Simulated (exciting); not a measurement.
Consider CaTiO3 (perovskite at 1598 K), space group I4/mcm.

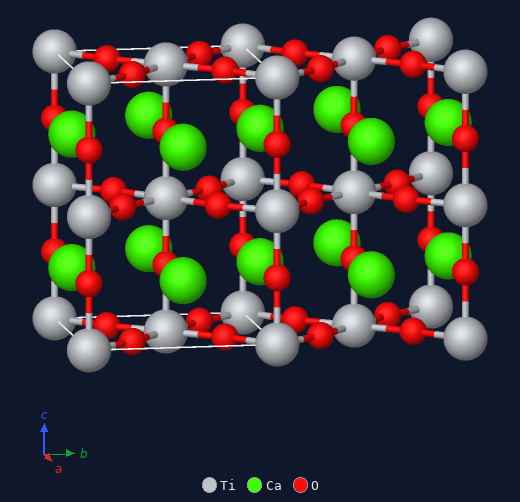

The structure (titanium light grey, calcium green, oxygen red). 1×2×1 conventional cells are drawn. Some periodic images of atoms are drawn too.

```xyz
10
Lattice="-2.7492 2.7492 3.8914 2.7492 -2.7492 3.8914 2.7492 2.7492 -3.8914" Properties=species:S:1:pos:R:3 pbc="T T T"
Ti    0.0000    0.0000    3.8914
Ti    0.0000    0.0000    0.0000
Ca    2.7492    0.0000    1.9457
Ca    0.0000    2.7492    1.9457
O     1.2558    1.4934    3.8914
O     1.4934   -1.2558    3.8914
O     1.4934    1.2558    0.0000
O     1.2558    4.0050    0.0000
O     0.0000    0.0000    5.8371
O     0.0000    0.0000    1.9457
```

Absorber: atom 3, with 4 O at 2.63 Å, 4 O at 2.75 Å and 4 O at 2.87 Å (distorted cuboctahedral, site symmetry -42m). Method: exciting, all-electron LAPW+lo, LDA, exchange and screened direct term (singlet BSE), 2×2×3 shifted k points, 60 conduction bands, |G+q| up to 3 bohr⁻¹, full RPA screening with nempty = 92, Lorentzian half width 0.45 eV.

Q: What does the Ca K spectrum look like, and is there a bound core exciton?

Bound core exciton? No bright one: the first bright state (over 5 % of the brightest) lies at 5.46 eV from the Kohn–Sham onset and at 5.28 eV from the lowest bare transition of its own mesh; weaker or dark states reach down to -3.80 eV. Maxima (height): 4.1 eV (0.19), 6.3 eV (0.46), 7.8 eV (1.00), 10.3 eV (0.37) and 21.2 eV (0.19).

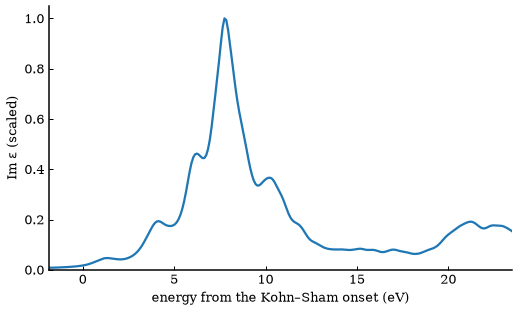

Energy from the Kohn–Sham onset, core level to the lowest empty state found on the meshes used; Im ε in relative units.

A mesh of 12 points doesn't converge binding energies, and fine structure above the first lines is partly noise of the mesh. Exchange and the short-range direct term aren't converged in the kernel cutoff. The zero comes from the unshifted 3×3×4 ground-state mesh; it is exact only where the band minimum lies on that mesh. Quadrupole transitions, which feed the pre-edge, are left out. The structure is a published determination, not relaxed.

Wall times in the study that this comes from, which may hold more runs than are used here (exciting, LDA, LAPW, CaTiO3, 10 atoms), all on 2 MPI ranks of Intel Xeon Platinum 8488C (Sapphire Rapids), shared host:

| run | k-mesh | empty bands | runs | wall time |
| --- | --- | --- | --- | --- |
| SCF | 3×3×4 | – | 2 | 4.5 min each |
| core-level BSE | 2×2×3 | 60 | 1 | 21 min |

Each time is that of one step. Some steps read the files of earlier runs, which need not all be listed here.

[Banner, clock and machine lines of the logs are left out without a mark of their own.]

[Logs are printed without paths, hosts, clocks, repeated set-up lines and the standing remarks that a program may print on its own settings, such as how far it seeks lower states.]

[Hosts, paths, dates, database ids (printed as entryN), source tags and the programs' standing remarks are cut or masked in the printed files.]
